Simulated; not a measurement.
Single-point calculation of CH$_{4}$F$_{2}$OSSi

System: CH$_{4}$F$_{2}$OSSi, multiplicity 5, SMILES CO[Si](F)(F)S.
Method: UKS BHLYP-d3bj/ANO-RCC-VTZP.

Some settings of this run were made unusual or wrong on purpose. The geometry comes from this level: PBE0-D4/def2-TZVP. Figures and captions count atoms from 1; the log counts them from 0 in places.

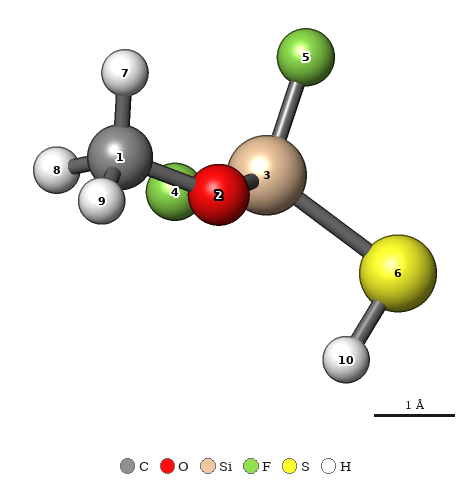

Figure 1. The input geometry (ball-and-stick view, seen at a tilt; atoms are numbered from 1 in the order of the input). Bond lengths as drawn: C–H 1.09 Å, C–O 1.42 Å, F–Si 1.58 to 1.59 Å, H–S 1.34 Å, O–Si 1.61 Å and S–Si 2.10 Å.

**The input**
```yaml
crystal:
  periodic: [false, false, false]
  atoms:
    - {symbol: C, position_ang: [-0.185097, -1.188406, 1.142119]}
    - {symbol: O, position_ang: [0.269659, 0.045285, 0.611103]}
    - {symbol: Si, position_ang: [-0.235359, 0.741902, -0.747574]}
    - {symbol: F, position_ang: [-0.346863, -0.370053, -1.872939]}
    - {symbol: F, position_ang: [-1.691141, 1.346177, -0.611615]}
    - {symbol: S, position_ang: [1.026929, 2.326451, -1.281911]}
    - {symbol: H, position_ang: [-1.168547, -1.067444, 1.603082]}
    - {symbol: H, position_ang: [-0.242928, -1.957007, 0.366998]}
    - {symbol: H, position_ang: [0.526461, -1.505077, 1.904545]}
    - {symbol: H, position_ang: [2.129987, 1.577074, -1.110908]}
basis:
  gaussian: {orbitals: ANO-RCC-VTZP, final_grid: {core_spheres: 8, valence_spheres: 7, degree: 23}}
magnetization: {spin_polarized: true, initial_magnetization: 4}
hamiltonian: {xc: {name: BHLYP}, dispersion: d3bj}
output: {forces: true}
```

Run as:
```bash
dft run in.yaml --threads 4 --pin off --events-out ev --progress --plain --max-ram 10444MiB
```

**The program's output**
```
Functional definition: BHLYP
  name "BHLYP"
  cite "Becke, J. Chem. Phys. 98, 1372 (1993) doi:10.1063/1.464304"
  cite "Becke, Phys. Rev. A 38, 3098 (1988) doi:10.1103/PhysRevA.38.3098"
  cite "Lee, Yang & Parr, Phys. Rev. B 37, 785 (1988) doi:10.1103/PhysRevB.37.785"
  parameter a = 0.5
  exchange = (1 - a)*b88_x + a*exact_x
  correlation = lyp_c
2045 factors; their error is unknown
mean field evaluation 1: about -27322.1945 eV, gradient 5.7e1 eV
mean field evaluation 2: about -27195.5485 eV, gradient 1.7e2 eV
mean field evaluation 4: about -27339.5258 eV, gradient 2.0e1 eV
mean field evaluation 8: about -27341.5502 eV, gradient 1.3e0 eV
mean field evaluation 16: about -27342.0607 eV, gradient 3.5e-2 eV
mean field evaluation 32: about -27342.0607 eV, gradient 1.6e-4 eV
mean field -27342.06071173 eV, -1004.8021980417 hartree, gradient 2.7e-5 eV, S^2 6.014490; 6 other end points of the search recorded, 0 dependent functions left out
the calculation of the forces begins
reference -27342.06089869 eV, -1004.8022049125 hartree; 35, 31 occupied and 209, 213 virtual orbitals, 2045 factors
Total energy: -27342.37976094 eV, -1004.8139228841 hartree
Relativity: scalar
Atom 0 at    -0.185097    -1.188406     1.142119 Å, force     1.034491    -2.442478     1.391791 eV/Å
Atom 1 at     0.269659     0.045285     0.611103 Å, force     0.691649    -2.690076     4.935977 eV/Å
Atom 2 at    -0.235359     0.741902    -0.747574 Å, force    -2.443004     1.739827    -4.709387 eV/Å
Atom 3 at    -0.346863    -0.370053    -1.872939 Å, force    -0.195765    -0.089101     0.063554 eV/Å
Atom 4 at    -1.691141     1.346177    -0.611615 Å, force    -0.015418    -0.417241     0.343647 eV/Å
Atom 5 at     1.026929     2.326451    -1.281911 Å, force    -1.707100     5.016359    -2.217576 eV/Å
Atom 6 at    -1.168547    -1.067444     1.603082 Å, force    -0.160464     0.411205    -0.282806 eV/Å
Atom 7 at    -0.242928    -1.957007     0.366998 Å, force    -0.306100     0.518820    -0.141972 eV/Å
Atom 8 at     0.526461    -1.505077     1.904545 Å, force    -0.312339     0.338987    -0.160775 eV/Å
Atom 9 at     2.129987     1.577074    -1.110908 Å, force     3.414050    -2.386303     0.777547 eV/Å
Dipole moment:    -0.508690    -0.722405     0.713822 e Å
```

**Outcome**

| quantity | value |
| --- | --- |
| outcome | converged |
| total energy | −27342.3798 eV |
| mean-field energy | −27342.0609 eV |
| dispersion energy | −0.3189 eV |
| ⟨S²⟩ | 6.014 |
| SCF solution under orbital rotations | stable |
| largest force (length of the vector) | 5.744 eV/Å |
| dipole moment | 5.46 D |
| hardware | 4 threads of Arm Neoverse N1, 15 GiB of memory available, shared host |
| wall time | 61 s (CPU time 3.9 min) |
| peak memory | 1.9 GiB |

**Diagnosis**

This input holds a deliberate fault: spin. The run converged all the same; its numbers are those of the faulty input and shouldn't be used.
